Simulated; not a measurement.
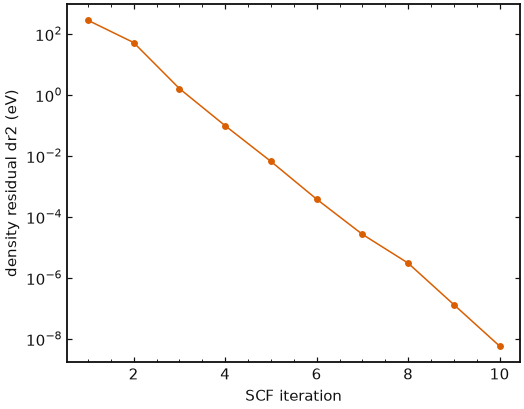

The plot shows the SCF iterations of a calculation: density residual dr2. The starting density is a sum of atomic densities corrected by a trained network.

TiPd (4 atoms in the cell), run with an electronic-structure code.

```
crystal:
  lattice:
    - [4.6401322168, 0.0, 0.0]
    - [0.0, 2.833064289, 0.0]
    - [0.0, 0.0, 4.9784085019]
  atoms:
    - { symbol: Ti, position: [0.25, 0.0, 0.7084234796] }
    - { symbol: Ti, position: [0.75, 0.0, 0.2915765204] }
    - { symbol: Pd, position: [0.25, 0.5, 0.1876033495] }
    - { symbol: Pd, position: [0.75, 0.5, 0.8123966505] }
basis:
  ecutwfc: "120 eV"
kpoints:
  mp_grid: { grid: [10, 16, 10] }
hamiltonian:
  xc: r2scan
scf:
  occupations: { method: gaussian, width: 0.1 }
  max_iter: 100
output:
  forces: true
  eigenvalues: true
  stress: true
```

Launched with:
```bash
dft run input.yaml --threads 1 --pin off --max-ram 2560MiB --backend cpu --events-out ev --progress --plain --runs-dir out
```

Question: How did this run end?

Answer: Converged, in 10 iterations. The residual falls at every step.

Question: Read the residual at the first and at the last step drawn.

Answer: It starts near 300 and ends near 6 × 10⁻⁹ eV.

Question: Is anything amiss with this input?

Answer: The input holds a fault (a cutoff far too low). The SCF closed all the same, which doesn't make the results meaningful for the real system.

The run behind this (4 atoms in its input) took 6.5 s (wall time) on one thread of AMD EPYC 9R45 (Zen 5). The host was shared, and the program was a development build.
